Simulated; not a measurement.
# SiC(110) seen layer by layer

A slab of SiC (space group F4̄3m) with (110) faces, 8 atomic planes thick (a = 4.358 Å and b = 3.082 Å in the plane). Left: states weighed by their share in the top layers of the slab and the vacuum above. Right: by their share in a slice in the middle. Computed with PBE (a plane-wave cutoff of 420 eV and 10 × 12 × 1 k-points). Zero is the highest filled state on the path.

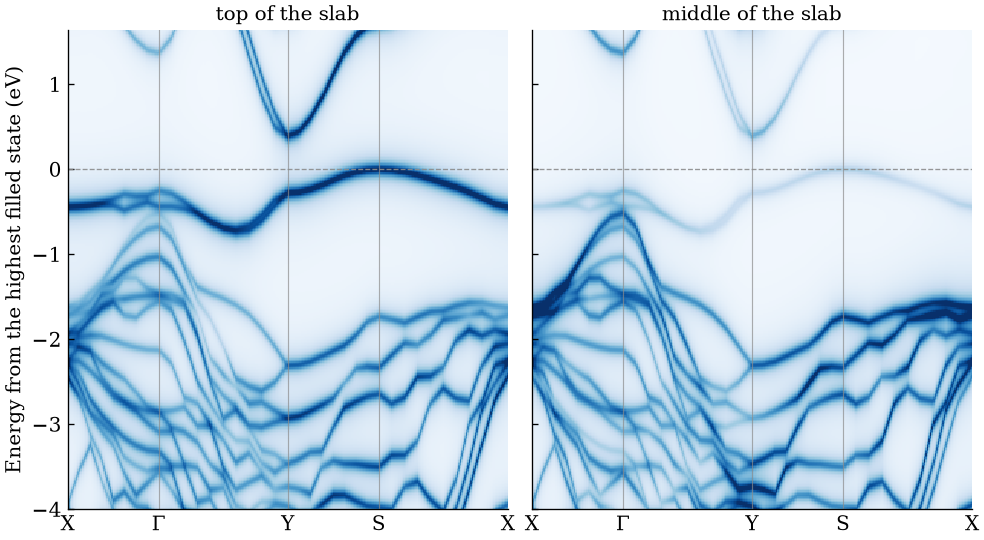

Of the levels at the labelled points, these lie mostly in the outer regions and hardly in the middle one:

| point | energy (eV) | weight in the two outer regions (%) | weight in the middle region (%) |
| --- | --- | --- | --- |
| Y | −0.28 | 90 | 6 |
| X | −0.44 | 87 | 7 |
| S | 0.00 | 85 | 8 |

That is how surface states and resonances show up in a slab. With only 8 planes, though, a film level with a node in the middle can look much the same. For comparison, half of all levels shown have more than 53 % of their weight in the outer regions and more than 35 % in the middle one. In a film of 8 planes other surface states can reach the middle too and so miss this list.

For this picture levels are drawn 100 meV wide (full width at half height), and joined by number between the computed points, so a crossing can look like a narrow gap; dark means much weight. Each panel has its own colour scale. Spin–orbit coupling is left out.

Measured cost: 64 s on 4 threads of Intel Xeon at 2.50GHz (Skylake/Cascade Lake), shared host (SCF, states at listed k-points and DOS, PBE, SiC, 16 atoms, k-mesh 10×12×1, cutoff 420 eV).
